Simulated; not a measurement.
# ZrO2 (Cubic zirconia, Fm-3m): from the cell to its phonons

How does ZrO2 (Cubic zirconia, Fm-3m) vibrate, and is this structure a minimum?

Program: an electronic-structure code. Level of theory: DFT LDA, scalar-relativistic, plane waves, PAW; PAW set soft_1. Results are calculated unless marked as measured.

The database entry behind the starting cell differs from later determinations by our own check (about 0.5 % short), so it need not match the best structure at ambient conditions.

## 1. Set-up

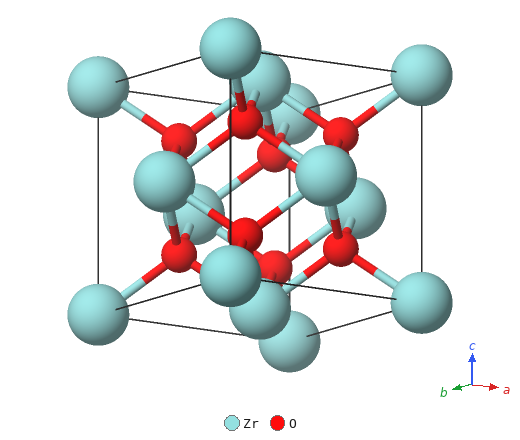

Start, viewed from a free direction; zirconium light teal, oxygen red. This picture shows the conventional cell, with its axes. Some periodic images of atoms are drawn too.

As a file:

```cif
data_structure
_symmetry_space_group_name_H-M 'Fm-3m'
_symmetry_Int_Tables_number 225
_cell_length_a 5.0700
_cell_length_b 5.0700
_cell_length_c 5.0700
_cell_angle_alpha 90.000
_cell_angle_beta 90.000
_cell_angle_gamma 90.000
_cell_volume 130.32
loop_
_atom_site_label
_atom_site_type_symbol
_atom_site_symmetry_multiplicity
_atom_site_Wyckoff_symbol
_atom_site_fract_x
_atom_site_fract_y
_atom_site_fract_z
_atom_site_occupancy
Zr1 Zr 4 a 0.00000 0.00000 0.00000 1
O1 O 8 c 0.25000 0.75000 0.75000 1
```

## 2. Relaxation

The cell and atoms are relaxed, since residual forces and stress would shift the frequencies.

input.yaml

```yaml
crystal:
  lattice:
    - [0.0, 2.535, 2.535]
    - [2.535, 0.0, 2.535]
    - [2.535, 2.535, 0.0]
  atoms:
    - { symbol: Zr, position: [0.0, 0.0, 0.0] }
    - { symbol: O, position: [0.25, 0.25, 0.25] }
    - { symbol: O, position: [0.75, 0.75, 0.75] }
kpoints:
  mp_grid: { grid: [8, 8, 8] }
hamiltonian:
  xc: lda
  pseudopotentials: { kind: paw, paw: { folder: soft_1 }, xc_functional: pbe }
scf:
  occupations: { method: gaussian, width: 0.02 }
output:
  forces: true
  stress: true
  eigenvalues: true
  write_density: true
  write_potential: true
  elf: true
  volumetric_format: npy
relax:
  adjacent_minimum: "off"
  f_tol: 0.005
  max_steps: 80
  cell: { stress_tol: 0.05 }
```

Command:

```bash
dft run input.yaml --threads 8 --pin off --max-ram 16384MiB --backend cpu --events-out ev --progress --plain --runs-dir out
```

Numbers of over 12 decimals in the logs are rounded to 6 here.

Log:

```text
Engine: dft, aarch64-unknown-linux-gnu
Pseudopotentials: kind: paw
Pseudopotential: Zr, paw, valence charge 12, recommended cutoff 420 eV (normal), soft_1/Zr.paw
Pseudopotential: O, paw, valence charge 6, recommended cutoff 420 eV (normal), soft_1/O.paw
Functional definition: SPW92
  exchange = slater_x
  correlation = pw_c
Crystal: 3 atoms, lattice volume = 32.581 Å³
Basis set: ecut = 420 eV, 609 PW (Γ)
Bands: 16, of which v1, the nominal top of the filled ones, is band 12 counted from 1 (11 counted from 0)
Symmetry: 48 space group operations
Space group: Fm-3m (ITA 225), of the structure as read, at distance tolerance 3.2e-5 Å
k-points: 29 of 512
Non-local potential: Zr, projectors of the file, l = 0: 3, l = 1: 2, l = 2: 2, l = 3: 1
Non-local potential: O, projectors of the file, l = 0: 2, l = 1: 2, l = 2: 1
PAW form: soft (Blöchl's): semilocal exchange-correlation on the pseudo side does not see the compensation charge
PAW frozen core: Zr, regenerated for the run's functional, and the local potential with it (the file was generated under x = pbe(κ = 0.804, μ = 0.219515), c = pbe(β = 0.066725))
PAW frozen core: O, regenerated for the run's functional, and the local potential with it (the file was generated under x = pbe(κ = 0.804, μ = 0.219515), c = pbe(β = 0.066725))
PAW one-centre angular grid: Zr, 590 points (default); XC on 64 Gauss nodes
PAW one-centre angular grid: O, 110 points (default); XC on 64 Gauss nodes
Initial density: superposition of atomic densities (chi_scale 0.1, normalization cell, long waves kept (reshape's long-wave potential 0.00 eV rms))
Initial wavefunctions: pseudopotential atomic-orbital guess
Functional: x = slater, c = lda
SCF iter   1: F=—  HF=-5193.708073 eV  |F-HF|=—  |Δ(HF+E_count)|=         —  Δρ=5.36e-2  dr2=8.54e-1  ethr=3.10e-3  ⟨swp⟩=6.0  Hψ=2284  notcnv=0
preconditioner: auto → none  [insulator: Δε(μ)=3.636 eV  Ē_g=17.399 eV  σ=0.020 eV  W_gap=1.00  n_scr=14 (ndim 8)  ℏωp=30.5 eV  f_vac=0.000  D(μ)=0.00/eV (n_scr^D=0)  ε∞_Penn≈4.1]
SCF iter   2: F=—  HF=-5193.558756 eV  |F-HF|=—  |Δ(HF+E_count)|=   1.49e-1  Δρ=2.35e-2  dr2=1.11e-1  ethr=3.10e-3  ⟨swp⟩=2.2  Hψ=844  notcnv=0
SCF iter   3: F=—  HF=-5193.561545 eV  |F-HF|=—  |Δ(HF+E_count)|=   2.79e-3  Δρ=4.80e-3  dr2=7.25e-3  ethr=4.64e-4  ⟨swp⟩=2.0  Hψ=580  notcnv=0
SCF iter   4: F=—  HF=-5193.561433 eV  |F-HF|=—  |Δ(HF+E_count)|=   1.12e-4  Δρ=5.31e-4  dr2=3.20e-5  ethr=3.02e-5  ⟨swp⟩=2.0  Hψ=739  notcnv=0
SCF iter   5: F=—  HF=-5193.561464 eV  |F-HF|=—  |Δ(HF+E_count)|=   3.10e-5  Δρ=1.21e-4  dr2=1.30e-6  ethr=1.33e-7  ⟨swp⟩=2.4  Hψ=737  notcnv=0
SCF iter   6: F=-5193.561464 eV  HF=-5193.561464 eV  |F-HF|=1.49e-8  |Δ(HF+E_count)|=   3.42e-7  Δρ=9.29e-6  dr2=2.02e-8  ethr=4.17e-10  ⟨swp⟩=9.6  Hψ=3525  notcnv=0
SCF 1 converged in 6 iterations: F = -5193.561464 eV  dr2 = 2.02e-8
  greatest PAW one-centre occupation: 0.994 electrons in one spin orbital (limit 2), on the Zr atom at site 0 (counted from 0), in its partial waves of l = 0
relax step   1: F+E_penalty+E_count = -5193.56146432 eV  Δ(F+E_penalty+E_count) = +0.000e0 eV  max|allowed force component| = 1.060e-18 eV/Å  Δτ_max = 0.0000 Å  P = -6.628 GPa  Ω = 32.581 Å³  (6 SCF iters, dr2 threshold 1.00e-7 eV, accepted)
Crystal: 3 atoms, lattice volume = 31.612 Å³
Initial density: handed on by an earlier stage of this run
Initial wavefunctions: those handed on with the density
iter 1 solved again at ethr=2.95e-5 eV; its pass at ethr=3.10e-3 eV (dr2=7.08e-3 eV) is discarded
SCF iter   1: F=—  HF=-5193.584155 eV  |F-HF|=—  |Δ(HF+E_count)|=         —  Δρ=5.55e-3  dr2=7.55e-3  ethr=2.95e-5  ⟨swp⟩=1.0  Hψ=2969  notcnv=0
preconditioner: auto → none  [insulator: Δε(μ)=3.409 eV  Ē_g=17.456 eV  σ=0.020 eV  W_gap=1.00  n_scr=14 (ndim 8)  ℏωp=31.0 eV  f_vac=0.015  D(μ)=0.00/eV (n_scr^D=0)  ε∞_Penn≈4.1]
SCF iter   2: F=—  HF=-5193.582638 eV  |F-HF|=—  |Δ(HF+E_count)|=   1.52e-3  Δρ=3.17e-3  dr2=2.77e-3  ethr=2.95e-5  ⟨swp⟩=2.0  Hψ=811  notcnv=0
SCF iter   3: F=—  HF=-5193.581957 eV  |F-HF|=—  |Δ(HF+E_count)|=   6.81e-4  Δρ=7.45e-4  dr2=1.65e-4  ethr=1.15e-5  ⟨swp⟩=2.0  Hψ=765  notcnv=0
SCF iter   4: F=—  HF=-5193.581925 eV  |F-HF|=—  |Δ(HF+E_count)|=   3.21e-5  Δρ=1.90e-4  dr2=8.61e-6  ethr=6.88e-7  ⟨swp⟩=2.2  Hψ=708  notcnv=0
SCF iter   5: F=-5193.581925 eV  HF=-5193.581925 eV  |F-HF|=1.95e-8  |Δ(HF+E_count)|=   4.33e-7  Δρ=1.93e-5  dr2=5.53e-8  ethr=1.25e-9  ⟨swp⟩=6.8  Hψ=3096  notcnv=0
the search or the solves at the SCF's close seem to have found levels that the self-consistency loop had missed (the run counts 1). By its estimate they hold under 1e-12 electrons; where the run keeps them, the occupations were computed again with them
SCF 2 converged in 5 iterations: F = -5193.581925 eV  dr2 = 5.53e-8
relax step   2: F+E_penalty+E_count = -5193.58192528 eV  Δ(F+E_penalty+E_count) = -2.046e-2 eV  max|allowed force component| = 8.481e-18 eV/Å  Δτ_max = 0.0000 Å  P = +1.365 GPa  Ω = 31.612 Å³  energy of the carried Pulay correction = +3.936e-3 eV  (5 SCF iters, dr2 threshold 3.00e-7 eV, accepted)
Crystal: 3 atoms, lattice volume = 31.773 Å³
iter 1 solved again at ethr=1.16e-6 eV; its pass at ethr=3.10e-3 eV (dr2=2.78e-4 eV) is discarded
SCF iter   1: F=—  HF=-5193.581987 eV  |F-HF|=—  |Δ(HF+E_count)|=         —  Δρ=9.61e-4  dr2=2.26e-4  ethr=1.16e-6  ⟨swp⟩=2.0  Hψ=2626  notcnv=0
preconditioner: auto → none  [insulator: Δε(μ)=3.340 eV  Ē_g=17.397 eV  σ=0.020 eV  W_gap=1.00  n_scr=14 (ndim 8)  ℏωp=30.9 eV  f_vac=0.018  D(μ)=0.00/eV (n_scr^D=0)  ε∞_Penn≈4.2]
SCF iter   2: F=—  HF=-5193.581942 eV  |F-HF|=—  |Δ(HF+E_count)|=   4.58e-5  Δρ=5.50e-4  dr2=8.42e-5  ethr=9.43e-7  ⟨swp⟩=2.0  Hψ=695  notcnv=0
SCF iter   3: F=—  HF=-5193.581921 eV  |F-HF|=—  |Δ(HF+E_count)|=   2.09e-5  Δρ=1.25e-4  dr2=4.76e-6  ethr=3.51e-7  ⟨swp⟩=2.0  Hψ=650  notcnv=0
SCF iter   4: F=-5193.581920 eV  HF=-5193.581920 eV  |F-HF|=2.90e-8  |Δ(HF+E_count)|=   1.01e-6  Δρ=3.04e-5  dr2=2.19e-7  ethr=1.25e-9  ⟨swp⟩=6.8  Hψ=3115  notcnv=0
the search or the solves at the SCF's close seem to have found levels that the self-consistency loop had missed (the run counts 1). By its estimate they hold under 1e-12 electrons; where the run keeps them, the occupations were computed again with them
SCF 3 converged in 4 iterations: F = -5193.581920 eV  dr2 = 2.19e-7
relax step   3: F+E_penalty+E_count = -5193.58191956 eV  Δ(F+E_penalty+E_count) = +5.727e-6 eV  max|allowed force component| = 9.637e-18 eV/Å  Δτ_max = 0.0000 Å  P = -0.051 GPa  Ω = 31.773 Å³  energy of the carried Pulay correction = +3.272e-3 eV  (4 SCF iters, dr2 threshold 3.00e-7 eV, accepted)
[...]
relax step   4: F+E_penalty+E_count = -5193.58194445 eV  Δ(F+E_penalty+E_count) = -2.489e-5 eV  max|allowed force component| = 6.650e-18 eV/Å  Δτ_max = 0.0000 Å  P = -0.001 GPa  Ω = 31.768 Å³  energy of the carried Pulay correction = +3.296e-3 eV  (4 SCF iters, dr2 threshold 6.47e-9 eV, accepted)
[...]
relax step   5: F+E_penalty+E_count = -5193.57927599 eV  Δ(F+E_penalty+E_count) = +2.668e-3 eV  max|allowed force component| = 5.782e-18 eV/Å  Δτ_max = 0.0000 Å  P = -0.161 GPa  Ω = 31.768 Å³  stress off target by 1.61e-1 GPa  SCF on the basis re-selected at this cell (its energy is not comparable with the rows above)  (6 SCF iters)
[...]
relax step   6: F+E_penalty+E_count = -5193.57935974 eV  Δ(F+E_penalty+E_count) = -8.375e-5 eV  max|allowed force component| = 4.722e-18 eV/Å  Δτ_max = 0.0000 Å  P = -0.002 GPa  Ω = 31.749 Å³  energy of the carried Pulay correction = +7.435e-5 eV  (4 SCF iters, dr2 threshold 6.49e-8 eV, accepted)
iter 1 solved again at ethr=3.74e-8 eV; its pass at ethr=3.10e-3 eV (dr2=8.97e-6 eV) is discarded
SCF iter   1: F=—  HF=-5193.579282 eV  |F-HF|=—  |Δ(HF+E_count)|=         —  Δρ=6.33e-6  dr2=3.90e-9  ethr=3.74e-8  ⟨swp⟩=3.3  Hψ=3820  notcnv=0
preconditioner: auto → none  [insulator: Δε(μ)=3.351 eV  Ē_g=17.406 eV  σ=0.020 eV  W_gap=1.00  n_scr=14 (ndim 8)  ℏωp=30.9 eV  f_vac=0.016  D(μ)=0.00/eV (n_scr^D=0)  ε∞_Penn≈4.2]
SCF iter   2: F=—  HF=-5193.579282 eV  |F-HF|=—  |Δ(HF+E_count)|=   7.75e-7  Δρ=2.83e-6  dr2=1.04e-9  ethr=1.62e-11  ⟨swp⟩=2.3  Hψ=843  notcnv=0
SCF iter   3: F=—  HF=-5193.579282 eV  |F-HF|=—  |Δ(HF+E_count)|=  1.36e-10  Δρ=2.04e-6  dr2=9.95e-10  ethr=4.34e-12  ⟨swp⟩=2.0  Hψ=693  notcnv=0
SCF iter   4: F=-5193.579282 eV  HF=-5193.579282 eV  |F-HF|=3.64e-12  |Δ(HF+E_count)|=  2.53e-10  Δρ=1.48e-7  dr2=3.79e-12  ethr=1.00e-12  ⟨swp⟩=4.8  Hψ=2298  notcnv=0
SCF 7 converged in 4 iterations: F = -5193.579282 eV  dr2 = 3.79e-12
relax step   7: F+E_penalty+E_count = -5193.57928236 eV  Δ(F+E_penalty+E_count) = +7.738e-5 eV  max|allowed force component| = 5.108e-18 eV/Å  Δτ_max = 0.0000 Å  P = -0.004 GPa  Ω = 31.749 Å³  stress off target by 3.86e-3 GPa  SCF on the basis re-selected at this cell (its energy is not comparable with the rows above)  (4 SCF iters)
basis re-selected at this cell: Δ(F+E_penalty+E_count) = +7.738e-5 eV, ΔP = -0.002 GPa vs the last step (what re-selecting the basis moved, of the pressure what is left beyond the Pulay correction that the steps carried, after the strain that the cell walked since its last selection, with what the two solves' SCF thresholds leave and, on support functions, any second-order correction that the steps lacked; it is no m [...]
SCF converged after 4 iterations
Free energy (F): -5193.579282 eV
Harris-Foulkes:  -5193.579282 eV  (|F-HF|=3.64e-12)
Internal energy: -5193.579282 eV  (E = F + TS)
E sigma→0 (E₀):  -5193.579282 eV
Fermi energy:    14.034376 eV
--- Per-component energies (eV) ---
  E_band       = -54.017343
  E_kinetic    = 656.380941
  E_local      = -1086.288639  (includes V_loc(G=0)·N_el)
  E_nonlocal   = 184.507488
  E_hartree    = 372.098853
  E_xc         = -297.195299
  E_vxc        = -367.193008  (∫ρ·V_xc dr)
  E_paw        = -3161.914061  (= ΣΔE_a)
  E_vpaw       = -185.623451  (= ΣTr[D̂ρ^β])
  E_aug_tail   = 0.001576  (compensation charges beyond the density's cutoff)
  E_ewald      = -1861.734386
  E_core_change = 0.564243  (= ΣΔE_core)
  E_smearing   = -0.000000  (= −TS)
  E_closure    = 0.000000  (closes the sum)
  Σ components = -5193.579282   (vs F -5193.579282, Δ=0.00e0)
--- Forces (eV/Å), atoms counted from 1 ---
  atom   1  Zr     0.00000000    -0.00000000    -0.00000000
  atom   2  O     -0.00000000     0.00000000     0.00000000
  atom   3  O     -0.00000000    -0.00000000    -0.00000000
  max |Σ_I F_I| component: 4.05e-18 eV/Å
--- Stress (GPa, compression-positive) ---
       -0.003862      -0.000000      -0.000000
       -0.000000      -0.003862       0.000000
       -0.000000       0.000000      -0.003862
  P = ⅓ Tr σ = -0.0039 GPa (-0.039 kbar)
--- Band table (eV; the first three rows and the last of 29) ---
  k-point 0: bands = [... 8 lower, 6.8559, 11.8030, 11.8030, 11.8030, 15.7098, 15.7098, 19.0098, 22.2153]
  k-point 1: bands = [... 8 lower, 7.3149, 11.4274, 11.5001, 11.5001, 16.0287, 16.0287, 19.4762, 21.6399]
  k-point 2: bands = [... 8 lower, 8.3771, 10.6801, 10.9870, 10.9870, 16.4817, 16.4817, 19.3484, 21.4990]
  k-point 28: bands = [... 8 lower, 9.8958, 9.8958, 10.9221, 12.1445, 16.8666, 17.0417, 19.0002, 19.0002]
--- Relaxed structure (5 steps of the walk, 5 accepted, 2 SCFs on fresh bases) ---
  F+E_penalty+E_count = -5193.57928236 eV   max|allowed force component| = 5.108e-18 eV/Å   (the final SCF, on the basis selected at the relaxed cell)
  cell:  # Å, volume = 31.7490 Å³
    - [0, 2.513237, 2.513237]
    - [2.513237, 0, 2.513237]
    - [2.513237, 2.513237, 0]
  atoms:
    - { symbol: Zr, position: [0, 0, 0] }
    - { symbol: O, position: [0.25, 0.25, 0.25] }
    - { symbol: O, position: [0.750000, 0.750000, 0.750000] }
```

It took 1.4 s on 8 threads of Arm Neoverse V2, shared host; peak memory 0.32 GiB.

Step by step:

```tsv
step	energy less that of the first step (eV)	largest force component (eV/Å)	pressure (GPa)	volume (Å³)
1	0.0000	0.0000	-6.63	32.58
2	-0.0205	0.0000	1.36	31.61
3	-0.0205	0.0000	-0.05	31.77
4	-0.0205	0.0000	0.00	31.77
5*	-0.0178	0.0000	-0.16	31.77
6	-0.0179	0.0000	0.00	31.75
7*	-0.0178	0.0000	0.00	31.75
```

Relaxation steps marked * repeat the geometry before them on a plane-wave basis chosen anew for their cell, so energy and pressure can jump there.

Forces are held to the 48 operations that the run works with; a distortion that breaks them can't arise in this run.

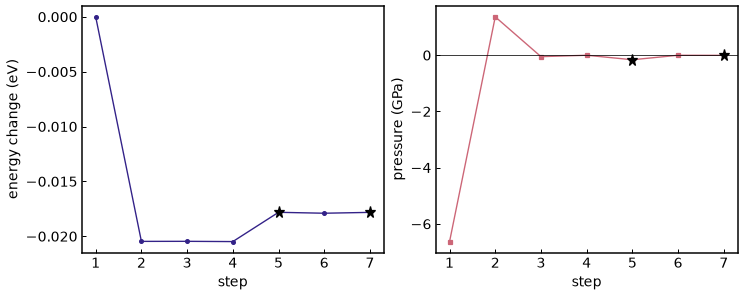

Energy and pressure along the relaxation. Stars mark steps on a basis chosen anew.

```tsv
conventional cell, symmetrised	before	after	change
a (Å)	5.070	5.026	-0.9 %
b (Å)	5.070	5.026	-0.9 %
c (Å)	5.070	5.026	-0.9 %
volume (Å³/atom)	10.86	10.58	-2.6 %
```

The relaxed structure:

```cif
data_structure
_symmetry_space_group_name_H-M 'P 1'
_symmetry_Int_Tables_number 1
_cell_length_a 3.5543
_cell_length_b 3.5543
_cell_length_c 3.5543
_cell_angle_alpha 60.000
_cell_angle_beta 60.000
_cell_angle_gamma 60.000
_cell_volume 31.75
loop_
_atom_site_label
_atom_site_type_symbol
_atom_site_fract_x
_atom_site_fract_y
_atom_site_fract_z
_atom_site_occupancy
Zr1 Zr 0.00000 0.00000 0.00000 1
O2 O 0.25000 0.25000 0.25000 1
O3 O 0.75000 0.75000 0.75000 1
```

Numbers from this step:

| Item | Value |
| --- | --- |
| pressure | -0.003862 GPa |
| gap on the k-mesh | 3.351 eV |
| volume per atom | 10.58 Å³ |
| direct gap on mesh | 3.793 eV |

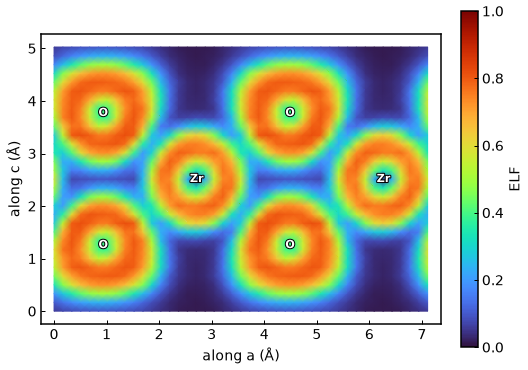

ELF in the ac plane of a cell with a along [110], b along [-110] and c along [001] of the cube at fractional y = 0.000, with atoms of Zr and O within 0.2 Å of it. It is the smooth field of the valence electrons, not physical close to the nuclei. The map starts off the cell's origin, so that atoms lie inside it.

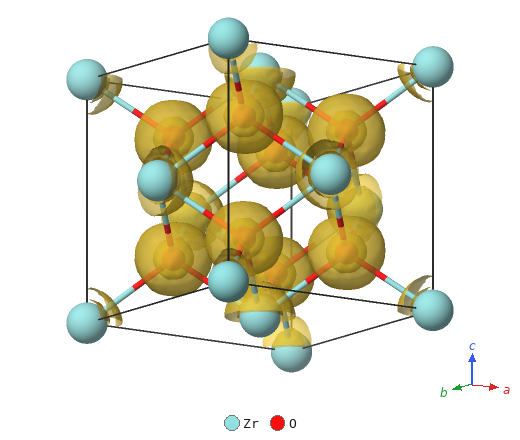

Surface of ELF = 0.74.

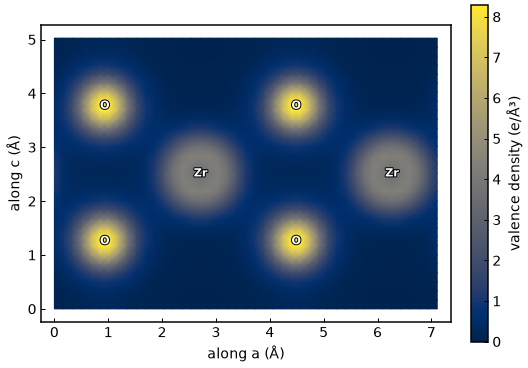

Valence density in the ac plane of a cell with a along [110], b along [-110] and c along [001] of the cube at fractional y = 0.000, with atoms of Zr and O within 0.2 Å of it. It is the smooth field of the valence electrons, not physical close to the nuclei. The map starts off the cell's origin, so that atoms lie inside it.

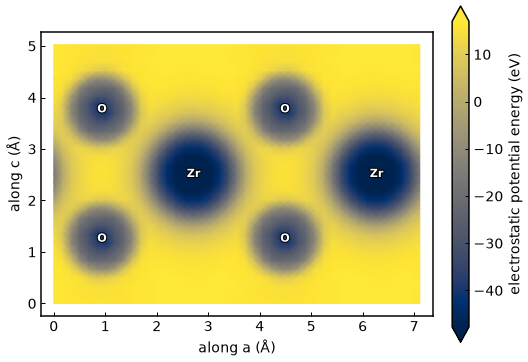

Electrostatic potential energy in the ac plane of a cell with a along [110], b along [-110] and c along [001] of the cube at fractional y = 0.000, with atoms of Zr and O within 0.2 Å of it. With pseudopotentials it is smooth inside the atoms' cores, unlike the true potential. The map starts off the cell's origin, so that atoms lie inside it.

In this step the volume went from 10.86 to 10.58 Å³/atom.

## 3. Tight relaxation

Phonons need a cell at rest on their own settings, so the relaxation is repeated with tight tolerances on forces and stress on the k mesh and occupations of the first response run.

input.yaml, the sections that differ from step 2:

```yaml
crystal:
  lattice:
    - [0.0, 2.5132368854, 2.5132368854]
    - [2.5132368854, 0.0, 2.5132368854]
    - [2.5132368854, 2.5132368854, 0.0]
  atoms:
    - { symbol: Zr, position: [0.0, 0.0, 0.0] }
    - { symbol: O, position: [0.25, 0.25, 0.25] }
    - { symbol: O, position: [0.75, 0.75, 0.75] }
scf:
  occupations: { method: fixed }
output:
  forces: true
  stress: true
  eigenvalues: true
relax:
  adjacent_minimum: "off"
  f_tol: 0.001
  max_steps: 60
  cell: { stress_tol: 0.01 }
# kpoints, hamiltonian: as in step 2
```

Log:

```text
[...]
Crystal: 3 atoms, lattice volume = 31.749 Å³
Basis set: ecut = 420 eV, 609 PW (Γ)
Bands: 16, of which v1, the nominal top of the filled ones, is band 12 counted from 1 (11 counted from 0)
Symmetry: 48 space group operations
[...]
k-points: 29 of 512
[...]
--- Relaxed structure (1 steps of the walk, 1 accepted, 1 SCFs on fresh bases) ---
[...]
cell:  # Å, volume = 31.7490 Å³
    - [0.0, 2.5132368854, 2.5132368854]
    - [2.5132368854, 0.0, 2.5132368854]
    - [2.5132368854, 2.5132368854, 0.0]
  atoms:
    - { symbol: Zr, position: [0.0, 0.0, 0.0] }
    - { symbol: O, position: [0.25, 0.25, 0.25] }
    - { symbol: O, position: [0.75, 0.75, 0.75] }
[key lines of the parts left out:]
SCF converged after 5 iterations
Free energy (F): -5193.579282 eV
Fermi energy:    12.358905 eV
P = ⅓ Tr σ = -0.0039 GPa (-0.039 kbar)
```

Run time: 0.48 s. Hardware: 8 threads; peak memory 0.3 GiB; 2.2 s of CPU time.

Little changed from the start: no atom moved by 0.005 Å and no cell edge by 0.1 %.

Numbers from this step:

```yaml
pressure: -0.003869 GPa
```

The forces vanish by symmetry and the pressure is -0.004 GPa, within the tolerances set. The cell now holds 10.58 Å³/atom.

(Part 1 of 3 ends here.)

[Logs are printed without paths, hosts, clocks, repeated set-up lines and the standing remarks that a program may print on its own settings, such as how far it seeks lower states.]

[Hosts, paths, dates, database ids (printed as entryN), source tags and the programs' standing remarks are cut or masked in the printed files.]
